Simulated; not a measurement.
# The vacancy V_Al in AlH3 (R-3c) at charge −2, part 2 of 2

How does the lattice of AlH3 (R-3c) respond to V_Al at charge −2, and which states lie at the filling edge? The model is a cell of 64 host atoms with 1 Al taken out.

Plane-wave PAW DFT, PBEsol; relaxation and single points of a defect supercell at fixed charge in a uniform background.

So far: Starting point; Relaxing the atoms, PBEsol.

## (2) Relaxing the atoms, PBEsol (continued)

Level of this step: plane-wave PAW DFT, PBEsol; relaxation of all atoms of a defect supercell at fixed charge in a uniform background.

Step by step (22 of 30):

| step | energy less that of the first step (eV) | largest force component (eV/Å) |
| --- | --- | --- |
| 1 | 0.0000 | 1.8489 |
| 2 | -1.1580 | 0.4975 |
| 4 | -1.3111 | 0.0917 |
| 5 | -1.3169 | 0.0297 |
| 7 | -1.3184 | 0.0212 |
| 8 | -1.3201 | 0.0467 |
| 9 | -1.3261 | 0.2008 |
| 11 | -1.4518 | 0.5205 |
| 12 | -1.6456 | 0.6858 |
| 13 | -1.8599 | 0.2530 |
| 15 | -2.0902 | 0.7117 |
| 16 | -2.1873 | 3.3210 |
| 18 | -2.5406 | 0.4280 |
| 19 | -2.6103 | 0.3946 |
| 20 | -2.6511 | 1.2290 |
| 22 | -2.6163 | 0.9093 |
| 23 | -2.7813 | 0.1988 |
| 24 | -2.7874 | 0.0355 |
| 26 | -2.7911 | 0.1661 |
| 27 | -2.7530 | 0.1938 |
| 29 | -2.7674 | 0.1870 |
| 30 | -2.7932 | 0.0070 |

Relaxation steps 22, 27, 29 were tried and not accepted.

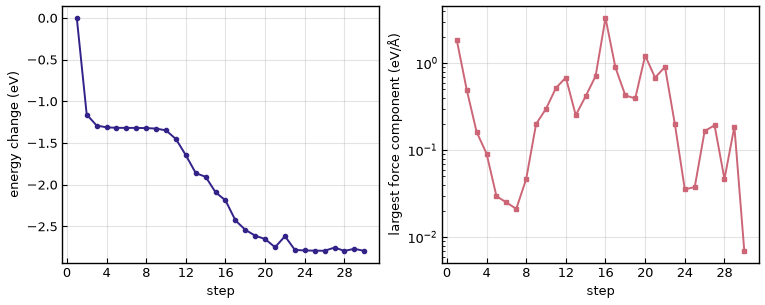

Energy and largest force along the relaxation.

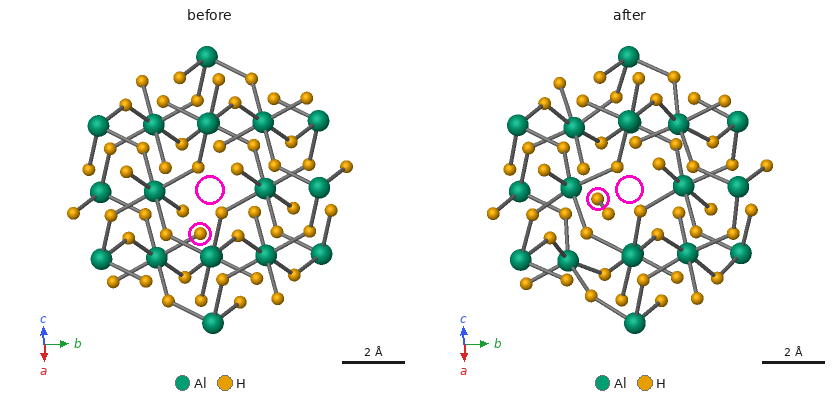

Before and after: the atoms that start within 5 Å of the centre. H38, which moves most, is ringed if it is among them. A ring with no atom in it marks the empty centre.

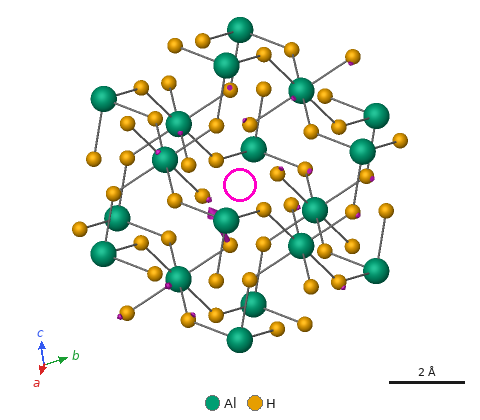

Displacements in the relaxation from the typed sites near the centre, scaled, the mean shift taken out; the longest in the cell stands for 2.18 Å. A ring marks the centre wherever it is empty.

The atoms that moved most (Å, from the sites as typed, ahead of the random displacement, the mean shift of all atoms taken out):

| atom | dx | dy | dz | length |
| --- | --- | --- | --- | --- |
| H38 | 0.471 | -1.564 | 1.449 | 2.184 |
| Al33 | 0.247 | 0.003 | -0.223 | 0.333 |
| H36 | 0.204 | -0.015 | -0.123 | 0.239 |
| H43 | -0.091 | 0.203 | 0.084 | 0.238 |
| Al2 | 0.192 | 0.115 | -0.044 | 0.228 |
| Al25 | 0.130 | 0.033 | -0.133 | 0.189 |
| Al41 | 0.068 | -0.142 | 0.090 | 0.181 |
| H51 | -0.028 | 0.173 | 0.015 | 0.176 |

The largest force component ends at 0.0070 eV/Å, within the tolerance of 0.01 eV/Å. The energy fell by 2.79 eV, counted from the randomly displaced start.

Neighbours of the ideal centre at the end:

| atom | distance (Å) |
| --- | --- |
| H38 | 1.360 |
| H43 | 1.706 |
| H13 | 1.734 |
| H28 | 1.794 |
| H23 | 1.856 |
| H56 | 1.870 |
| Al25 | 3.009 |
| H48 | 3.042 |
| H39 | 3.043 |
| Al9 | 3.055 |
| Al17 | 3.101 |

Among the atoms that came to bonding distance: H43–H38 0.79 Å (from 2.42).

## (3) Single point on the relaxed structure

Defect states can disperse in a cell of this size, so the energy is taken again at a 2×2×2 shifted mesh, on the relaxed structure. This run also reports how far each state near the gap is spread, and the spin density at the nuclei.

The sampling is now a 2×2×2 shifted mesh.

The input, qm2_M1.point/input.yaml:

```yaml
crystal:
  checkpoint: "../qm2_M1.relax_smeared.run"
  host: checkpoint
total_charge: -2
basis:
  ecutwfc: 420
  xc_grid: 2
hamiltonian:
  xc: pbesol
kpoints:
  mp_grid: { grid: [2, 2, 2], shift: [0.5, 0.5, 0.5] }
magnetization:
  spin_polarized: true
  initial_magnetization: 1
  spin_locking: { lock_magnetization: hard }
scf:
  occupations: { method: fermi_dirac, width: 0.01 }
  max_iter: 100
output:
  forces: true
  eigenvalues: true
  charged_corrections:
    epsilon: [4.97, 4.97, 5.17]
    static_epsilon: [11.61, 11.61, 14.44]
    defect_position: [0.5, 0.5, 0.5]
  eigenstates: { localisation: true }
  populations: true
  efg: {}
checkpoint:
  read: "../qm2_M1.relax_smeared.run"
  write: "../qm2_M1.point.run"
  compress: false
  write_wavefunctions: false
  write_every: 100000
```

Command:

```console
dft run input.yaml --threads 2 --pin off --max-ram 3768MiB --backend cpu --events-out ev --progress --plain --runs-dir out
```

Numbers of over 12 decimals in the logs are rounded to 6 here.

The log of the run:

```text
[...]
crystal.checkpoint: the structure is that of <dir>, a `relax` run, at its step 30: its result, under pbesol at a charge of -2 e; 63 atoms read, 0 with a starting moment; crystal.structure_sha256 for this input is
[...]
Crystal: 63 atoms, lattice volume = 513.518 Å³
Basis set: ecut = 420 eV, 10017 PW (Γ), exchange–correlation on 128×128×128 points (8 copies of the dense FFT grid, shifted against one another)
Bands: 111, of which v1, the nominal top of the filled ones, is band 48 counted from 1 (47 counted from 0)
Symmetry: 1 space group operations
[...]
k-points: 4 of 8 (time reversal used)
[...]
Stability of the state it starts from, as read at its close in the collinear treatment: not read negative (Ritz values of 1 − χ₀K, real part plus size of imaginary part, from 0.98 to 1.2, by its mixing steps under no symmetry); [...]
Starting moments: Σ|m| = 1 μB on 63 of 63 sites; this step starts from the density that it was given
[...]
iter 1 solved again at ethr=4.83e-5 eV; its pass at ethr=3.10e-3 eV (dr2=4.59e-2 eV) is discarded
[...]
SCF iter   8: F=-8608.822927 eV  HF=-8608.822927 eV  |F-HF|=2.56e-10  |Δ(HF+E_count)|=   9.51e-9  Δρ=1.22e-7 (↑1.22e-7 ↓1.04e-7)  dr2=4.74e-10  dr2_m=8.05e-12  M=1.000 μB ∫|m|=1.024 μB  ethr=8.24e-12  ⟨swp⟩=2.5  Hψ=1343  notcnv=0
SCF 1 converged in 8 iterations: F = -8608.822927 eV  dr2 = 4.74e-10
[...]
SCF converged after 8 iterations
[...]
Magnetization: 1.0000 μB (48.0000 up, 47.0000 down)
Absolute magnetization: 1.0247 μB (∫|ρ↑−ρ↓|, with the PAW one-centre terms)
[...]
Per-site moments (μB) at R_I (Å): [(0.010859, 0.709977), (0.013940, 0.700426), (0.00300908, 0.709977), [... 60 left out ...]
Free energy (F): -8608.822927 eV
[...]
Internal energy: -8608.822917 eV  (E = F + TS)
E sigma→0 (E₀):  -8608.822922 eV
Entropy (-TS):   -0.000010 eV (-0.000 meV/atom)
Fermi energy:    4.412274 (↑ 4.626834, ↓ 3.018536) eV
[...]
--- Forces (eV/Å), atoms counted from 1 ---
  atom   1  Al    -0.02551265    -0.04387254    -0.04162992
  atom   2  Al    -0.02158689     0.00541969     0.02997092
  [... 6 atoms left out ...]
  atom   9  Al     0.02487213     0.07224034     0.08148537
  [... 3 atoms left out ...]
  atom  13  H     -0.05372596     0.04815094    -0.00487555
  [... 9 atoms left out ...]
  atom  23  H      0.08783878     0.01779069     0.04239575
  [... 1 atom left out ...]
  atom  25  Al     0.04655780     0.04097920    -0.04067851
  [... 2 atoms left out ...]
  atom  28  H      0.04763552     0.08562246    -0.05914218
  [... 9 atoms left out ...]
  atom  38  H     -0.07357541     0.02369462     0.01648606
  atom  39  H      0.07737558     0.02313933     0.04336454
  [... 3 atoms left out ...]
  atom  43  H     -0.03359445    -0.00121576    -0.05956517
  [... 4 atoms left out ...]
  atom  48  H      0.04044479     0.00208123    -0.01220636
  [... 7 atoms left out ...]
  atom  56  H      0.04855136    -0.11348439    -0.11591960
  [... 7 atoms left out ...]
  max |Σ_I F_I| component: 1.13e-5 eV/Å
--- PAW observables at the nuclei: V_zz in 10²¹ V/m², potentials from the cell's mean, atoms counted from 1 ---
  [... 16 lines on atoms farther from the defect left out ...]
  atom   9  Al V_zz =    -3.052693   η = 0.0951   by run symmetry: allowed
            electrostatic potential = -1224.143464 V   contact ρ = 10042.117787 e/Å³   contact ρ_s (e/Å³): all electrons +1.276157, valence +1.282028
  [... 6 lines on atoms farther from the defect left out ...]
  atom  13  H  V_zz =    +0.948839   η = 0.0334   by run symmetry: allowed
[...]
atom  23  H  V_zz =    +0.919971   η = 0.0273   by run symmetry: allowed
[...]
atom  25  Al V_zz =    -3.846285   η = 0.1828   by run symmetry: allowed
[...]
atom  28  H  V_zz =    +0.963489   η = 0.0483   by run symmetry: allowed
[...]
atom  38  H  V_zz =    +2.220105   η = 0.1331   by run symmetry: allowed
[...]
atom  39  H  V_zz =    +0.952975   η = 0.2869   by run symmetry: allowed
[...]
atom  43  H  V_zz =    +2.389889   η = 0.1708   by run symmetry: allowed
[...]
atom  48  H  V_zz =    +1.070252   η = 0.2350   by run symmetry: allowed
[...]
atom  56  H  V_zz =    +0.918465   η = 0.0067   by run symmetry: allowed
[...]
F Makov-Payne    = n/a  (the rows are of the electrons' constant alone; dft place-levels tells what screens the charge)
[...]
--- Band table (eV; the first three rows and the last of 8) ---
[...]
[... further k-points left out ...]
--- Löwdin populations: 63 sites ---
  site symbol       q [e]    m [muB]
     0     Al      2.4217     0.0613
     1     Al      2.4431     0.0778
  [... 6 atoms left out ...]
     8     Al      2.4910     0.0608
  [... 3 atoms left out ...]
    12      H      1.2428     0.0036
  [... 9 atoms left out ...]
    22      H      1.2079     0.0032
  [... 1 atom left out ...]
    24     Al      2.4912     0.0349
  [... 2 atoms left out ...]
    27      H      1.2233     0.0029
  [... 9 atoms left out ...]
    37      H      0.9018     0.0076
    38      H      1.1998    -0.0004
  [... 3 atoms left out ...]
    42      H      0.9688    -0.0002
  [... 4 atoms left out ...]
    47      H      1.1988    -0.0004
  [... 7 atoms left out ...]
    55      H      1.2185     0.0049
  [... 7 atoms left out ...]
  spilling = 0.009525 (of n_electrons = 95.000000)
```

The job ended after 64 s (2 threads of Arm Neoverse V1, shared host; peak memory 1.2 GiB; 2.1 min of CPU time).

Under PBEsol at a 2×2×2 shifted mesh the largest force component on this structure is 0.23 eV/Å, so it isn't at rest in these settings.

States next to the filling edge at the first k-point, on the run's own zero (eigenstates.tsv). The participation number counts the atoms that a state is spread over, of 63; bands count from 0.

| spin | band | energy (eV) | occupation | participation | largest share on | share |
| --- | --- | --- | --- | --- | --- | --- |
| down | 41 | 0.782 | 1.00 | 29.5 | H8 | 0.07 |
| down | 42 | 0.826 | 1.00 | 29.1 | H62 | 0.08 |
| down | 43 | 0.889 | 1.00 | 35.7 | H14 | 0.06 |
| down | 44 | 1.331 | 1.00 | 12.9 | H13 | 0.21 |
| down | 45 | 1.455 | 1.00 | 10.1 | H28 | 0.24 |
| down | 46 | 1.563 | 1.00 | 11.9 | H56 | 0.19 |
| down | 47 | 4.283 | 0.00 | 45.2 | Al2 | 0.05 |
| down | 48 | 4.803 | 0.00 | 55.7 | Al33 | 0.04 |
| down | 49 | 4.814 | 0.00 | 57.8 | Al50 | 0.03 |
| down | 50 | 5.045 | 0.00 | 52.7 | Al1 | 0.04 |
| down | 51 | 5.443 | 0.00 | 46.8 | Al33 | 0.06 |
| up | 42 | 0.804 | 1.00 | 29.6 | H62 | 0.08 |
| up | 43 | 0.864 | 1.00 | 36.2 | H14 | 0.06 |
| up | 44 | 1.310 | 1.00 | 12.7 | H13 | 0.21 |
| up | 45 | 1.436 | 1.00 | 9.9 | H28 | 0.24 |
| up | 46 | 1.543 | 1.00 | 11.8 | H56 | 0.19 |
| up | 47 | 4.159 | 1.00 | 44.4 | Al33 | 0.05 |
| up | 48 | 4.712 | 0.00 | 52.3 | Al33 | 0.05 |
| up | 49 | 4.743 | 0.00 | 57.0 | Al50 | 0.04 |
| up | 50 | 4.976 | 0.00 | 52.8 | Al1 | 0.04 |
| up | 51 | 5.334 | 0.00 | 45.6 | Al33 | 0.07 |
| up | 52 | 5.625 | 0.00 | 52.8 | Al41 | 0.04 |

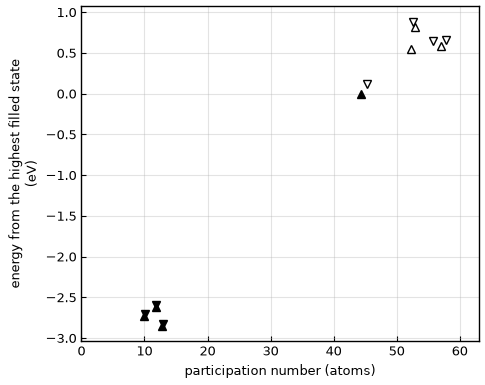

States next to the filling edge at the first k-point: energy against spread. Filled marks are occupied, open marks empty; triangles up and down are the spins.

Löwdin populations of the atoms near the centre, and their excess over far atoms of the same element, which can also hold differences between inequivalent host sites (the log counts sites from 0):

| atom | distance from the centre (Å) | electrons | excess |
| --- | --- | --- | --- |
| H38 | 1.36 | 0.902 | -0.305 |
| H43 | 1.71 | 0.969 | -0.238 |
| H13 | 1.73 | 1.243 | 0.036 |
| H28 | 1.79 | 1.223 | 0.016 |
| H23 | 1.86 | 1.208 | 0.001 |
| H56 | 1.87 | 1.219 | 0.011 |
| Al25 | 3.01 | 2.491 | 0.065 |
| H48 | 3.04 | 1.199 | -0.008 |

The atoms' spheres hold 0.26 of the 1 μB, none over 0.02 μB.

Isotropic hyperfine couplings from the contact spin densities (Fermi contact term with core polarisation, no dipolar part), the largest:

| atom | isotope | distance from the centre (Å) | contact spin density (e/Å³) | A (MHz) |
| --- | --- | --- | --- | --- |
| Al33 | 27Al | 3.49 | 2.68 | 462.9 |
| Al2 | 27Al | 6.18 | 2.19 | 377.9 |
| Al41 | 27Al | 3.34 | 2.12 | 365.6 |
| Al18 | 27Al | 4.32 | 1.85 | 318.8 |
| Al10 | 27Al | 4.32 | 1.73 | 299.1 |
| Al34 | 27Al | 4.34 | 1.63 | 282.3 |
| Al1 | 27Al | 5.36 | 1.56 | 268.6 |
| Al50 | 27Al | 4.66 | 1.51 | 260.9 |
| Al57 | 27Al | 5.36 | 1.35 | 232.9 |
| Al42 | 27Al | 4.61 | 1.28 | 221.1 |

From the caveats of place-levels on the PBEsol run of this state at a 2×2×2 shifted mesh, each cut to its opening words:

- charge −2 (1 μB): how wide its charge is, is not read beside other atoms or cores, and a band state would take no correction
- charge −2 (1 μB): a band-filling correction moves a carrier to the host's band edge, which changes its energy by -1.123 eV
- charge −2 (1 μB): its alignment with the host at atomic sites is doubtful: the bonds of the host's hydrogens, which are not read, differ in the charged cell from the host's by [...]
- charge −2 (1 μB): the host's ions (past the first shell or, of a walk that freed a part, those that it held) aren't shown at rest: they stand up to 0.300 Å off their sites, 0.26 [...]
- charge −2 (1 μB): its sublattices stand up to 0.0568 Å off the host's, which by the two runs' forces adds about -0.01 eV to its energy against the host's, and moves the band [...]
- charge −2 (1 μB): its displacements don't fall off away from the defect: farther atoms stand 0.078 Å off the host's places
- charge −2 (1 μB): its moments are held at its close (magnetization.spin_locking), by a field of 0.130 eV a Bohr magneton, and its energy and levels are of the state that this [...]

## (4) Results

| Property | Result |
| --- | --- |
| charge | −2 |
| total moment | 1.00 μB, locked in the input |
| energy gained in the first finished relaxation of this state as set up | 2.79 eV, from the randomly displaced start |
| largest displacement from the ideal sites | 2.18 Å |
| atoms nearest to the centre | H 1.36, H 1.71, H 1.73, H 1.79, H 1.86, H 1.87 Å |
| states at the filling edge | highest filled above lowest empty |

In words: At charge −2 the cell relaxes by 2.79 eV from its start (a figure that depends in part on that start) in its first finished relaxation; after the last one (PBEsol) atoms stand up to 2.18 Å from the ideal sites. place-levels (PBEsol) holds charge −2 at 1 μB, and puts (−1/−2) at 2.33 eV (with band filling) and (−2/−3) at 3.88 eV (with band filling) above the valence top, with a gap of 2.33 eV. The energy fell by 2.793 eV from the randomly displaced start; against the sites as typed, H38 ends farthest off, by 2.18 Å, once the mean shift is taken out. Under PBEsol at a 2×2×2 shifted mesh, the highest filled level lies above the lowest empty one, over k-points or spin channels, under a smearing of 0.01 eV. Under PBEsol at a 2×2×2 shifted mesh, the place-levels run that reads this state adds a band-filling term of -1.12 eV, which it does where it finds carriers beyond a band edge of the host. Under PBEsol the spin or a carrier reads as spread out; as far as it is, those hyperfine couplings shrink as the cell grows and aren't those of a centre alone. Fixed occupations did not converge here, and a width of 0.01 eV did. Limits: the images are only 8.7 Å apart; PBEsol makes the gap too small and tends to spread out bound carriers; force components of up to 0.23 eV/Å remain in a run at the final settings.

[Logs are printed without paths, hosts, clocks, repeated set-up lines and the standing remarks that a program may print on its own settings, such as how far it seeks lower states.]

[Hosts, paths, dates, database ids (printed as entryN), source tags and the programs' standing remarks are cut or masked in the printed files.]

[A defect's name tells the site on which it was built; relaxed atoms can leave that site.]

[For some hosts the program warned that the k-mesh of the response run may be too coarse for force constants and the static dielectric constant; such warnings are not shown here.]
